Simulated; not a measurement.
**C$_{2}$H$_{3}$ClSi: single-point calculation**

The run: single-point calculation of C$_{2}$H$_{3}$ClSi. Method and program: RHF-CCSD(T), frozen core/def2-TZVPP.

The geometry is a minimum found at another level. The geometry comes from this level: PBE0-D4/def2-TZVP.

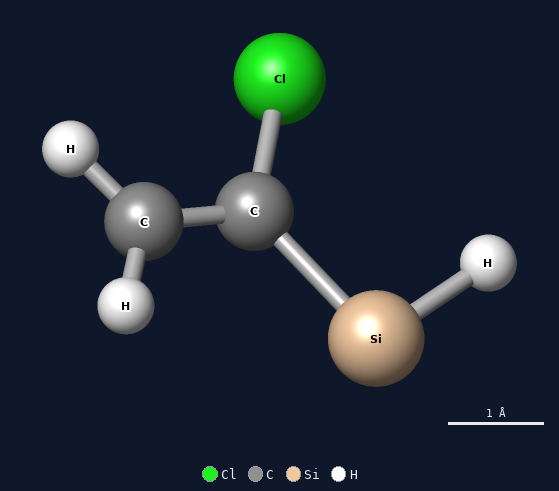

Figure 1. The structure (ball-and-stick view, seen at a tilt). Bond lengths as drawn: C–C 1.34 Å, C–Cl 1.74 Å, C–H 1.09 Å, C–Si 1.88 Å and H–Si 1.52 Å.

**Summary**

- outcome: converged
- total energy: −22491.9101 eV
- mean-field energy: −22473.2792 eV
- CCSD correlation: −17.7678 eV
- (T) correction: −0.8631 eV
- T1 diagnostic: 0.013
- SCF solution under orbital rotations: stable within restricted orbitals
- hardware: 2 threads of Arm Neoverse V1, 23 GiB of memory available, shared host
- wall time: 53 s (CPU time 1.7 min)
- peak memory: 1.9 GiB

**The input**
```yaml
crystal:
  periodic: [false, false, false]
  atoms:
    - {symbol: Cl, position_ang: [-1.240682, -0.815430, -1.334079]}
    - {symbol: C, position_ang: [-0.180837, -0.180599, -0.108127]}
    - {symbol: Si, position_ang: [1.287410, -1.109913, 0.616271]}
    - {symbol: C, position_ang: [-0.356551, 1.081086, 0.303964]}
    - {symbol: H, position_ang: [1.317262, -2.192219, -0.453462]}
    - {symbol: H, position_ang: [0.275095, 1.470130, 1.096386]}
    - {symbol: H, position_ang: [-1.101697, 1.746944, -0.120953]}
basis:
  gaussian: {orbitals: def2-TZVPP}
correlation: {method: ccsd_t}
```

Command:
```bash
dft run in.yaml --threads 2 --pin off --events-out ev --progress --plain --max-ram 4352MiB
```

**The program's output**
```
Functional definition: HF
  name "HF"
  cite "Fock, Z. Phys. 61, 126 (1930) doi:10.1007/BF01340294"
  parent pbe
  exchange = exact_x
  correlation = 0
1113 factors; integrals over basis functions are off by at most 7.6e-4 eV
mean field evaluation 1: about -22470.9441 eV, gradient 2.4e1 eV
mean field evaluation 2: about -22471.1830 eV, gradient 2.4e1 eV
mean field evaluation 4: about -22473.2170 eV, gradient 3.4e0 eV
mean field evaluation 8: about -22473.2782 eV, gradient 3.0e-1 eV
mean field evaluation 16: about -22473.2792 eV, gradient 2.1e-6 eV
mean field evaluation 32: about -22463.5308 eV, gradient 3.9e1 eV
mean field evaluation 64: about -22452.4747 eV, gradient 1.0e1 eV
mean field -22473.27921800 eV, -825.8777783257 hartree, gradient 2.1e-6 eV, S^2 0.000000; 1 other end points of the search recorded, 0 dependent functions left out; unrestricted orbitals would lower it
12 core orbitals not correlated: weight in the atoms' cores, before any rotation towards them, 1.000 or more for the frozen orbitals, at most 0.000 for the correlated occupied ones
reference -22473.27921800 eV, -825.8777783257 hartree; 11, 11 occupied and 165, 165 virtual orbitals, 1113 factors
second order -16.53470227 eV of doubles, -0.00000000 eV of singles
cycle   1  -17.14887689 eV  change   -6.1e-1 eV  update   1.0e-1
cycle   2  -17.67131527 eV  change   -5.2e-1 eV  update   3.5e-2
cycle   3  -17.77497976 eV  change   -1.0e-1 eV  update   1.7e-2
cycle   4  -17.76643107 eV  change    8.5e-3 eV  update   5.4e-3
cycle   5  -17.76732391 eV  change   -8.9e-4 eV  update   2.5e-3
cycle   6  -17.76784287 eV  change   -5.2e-4 eV  update   8.9e-4
cycle   7  -17.76767841 eV  change    1.6e-4 eV  update   4.2e-4
cycle   8  -17.76778624 eV  change   -1.1e-4 eV  update   1.7e-4
cycle   9  -17.76781733 eV  change   -3.1e-5 eV  update   9.2e-5
cycle  10  -17.76776311 eV  change    5.4e-5 eV  update   5.1e-5
cycle  11  -17.76778680 eV  change   -2.4e-5 eV  update   3.0e-5
cycle  12  -17.76779350 eV  change   -6.7e-6 eV  update   1.3e-5
```

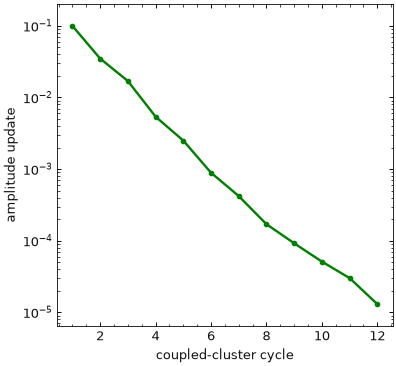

Figure 2. Convergence of the coupled-cluster equations: amplitude update against the coupled-cluster cycle. The residual falls at every step.

```
perturbative correction -0.86308419 eV, -0.0317177589 hartree
Total energy: -22491.91009569 eV, -826.5624504523 hartree
```
